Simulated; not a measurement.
## Electronic structure of SmS in real space

```xyz
8
Lattice="5.8800 0.0000 0.0000 0.0000 5.8800 0.0000 0.0000 0.0000 5.8800" Properties=species:S:1:pos:R:3 pbc="T T T"
Sm    2.9400    0.0000    0.0000
Sm    0.0000    2.9400    0.0000
Sm    0.0000    0.0000    2.9400
Sm    2.9400    2.9400    2.9400
S     0.0000    0.0000    0.0000
S     2.9400    2.9400    0.0000
S     2.9400    0.0000    2.9400
S     0.0000    2.9400    2.9400
```

Space group Fm-3m; computed pressure about −5 GPa in this cell; the SCF solution may not be the lowest one; Hubbard U of 3.9 eV on Sm f only; spin-polarised.

Level of theory: DFT LDA, plane waves, PAW.

Core electrons are frozen (PAW), and the valence fields are smoothed inside the atomic spheres.

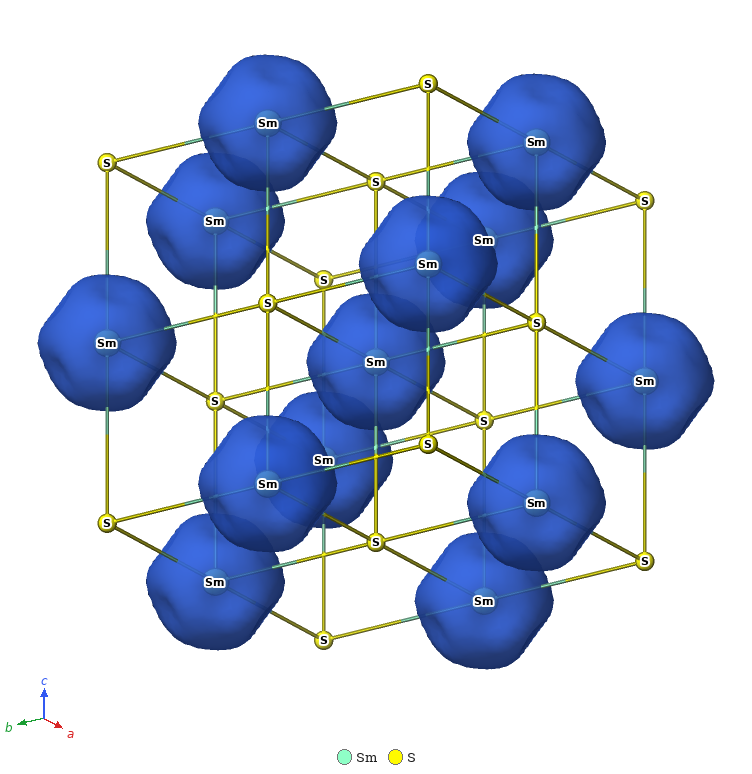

Figure 1. Isosurfaces of the spin density (up minus down) at +0.1 (blue) and −0.1 e/Å³ (red), seen at an oblique angle. Sticks mark near contacts.

**Describe the spin distribution.**

The spin density sits on Sm: +5.7 μB (×4) in one cell of 8 atoms, with smaller moments on other sites: S (up to −0.05 μB): parallel moments, as they must be, since the calculation's own cell holds one magnetic site. The cell of the calculation (2 atoms) carries 5.9 μB of net spin moment. Only one sign reaches the isovalue.

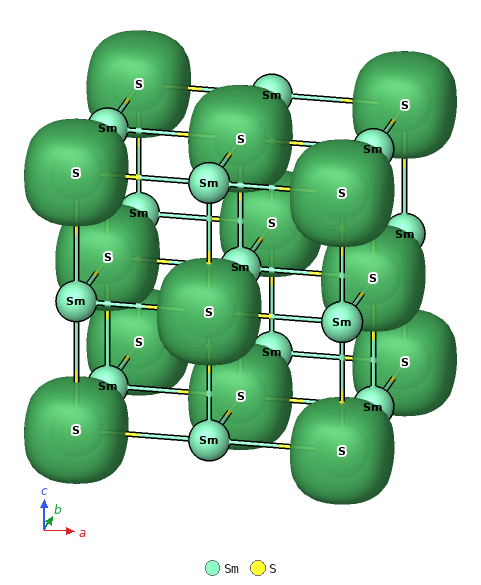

Figure 2. Isosurface of the electron localisation function at 0.75 (green), seen slightly off an axis. Only the valence region is drawn (cores and ρ < 0.01 e/Å³ removed). Sticks mark near contacts.

**What do the ELF domains correspond to?**

The surface consists of four regions wrapped around S (the valence shell of each), counted in one cell of 8 atoms. Any copies at cell faces, edges or corners count once. Profiles from the grid: Sm–S (2.94 Å): the ELF peaks at about 0.85 in the valence shell of S, 0.8 Å from its nucleus, and drops to about 0.15 between the two atoms; no localised pair shows between them.

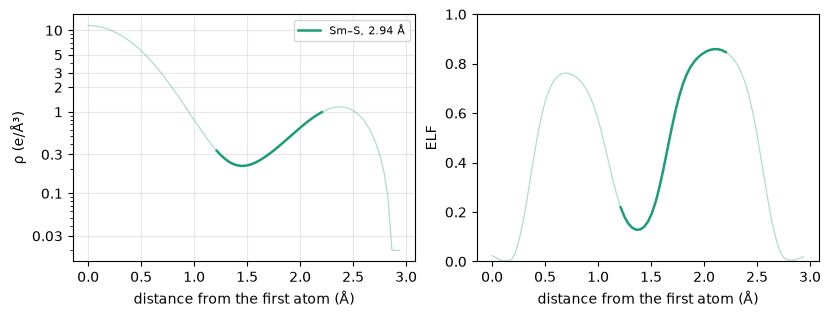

Figure 3. Valence electron density and ELF along straight lines between neighbouring atoms. Thin, pale parts lie inside the atomic spheres.

**What can be read from the curves?**

Sm–S (2.94 Å): ρ at the midpoint is about 0.22 e/Å³; the ELF peaks at about 0.85 in the valence shell of S, 0.8 Å from its nucleus, and drops to about 0.15 between the two atoms (no shared electron pair shows on this line).

The run behind this (2 atoms in its input) took 21 s of wall time on one thread of Arm Neoverse V1. The host was shared, and the program was a development build.
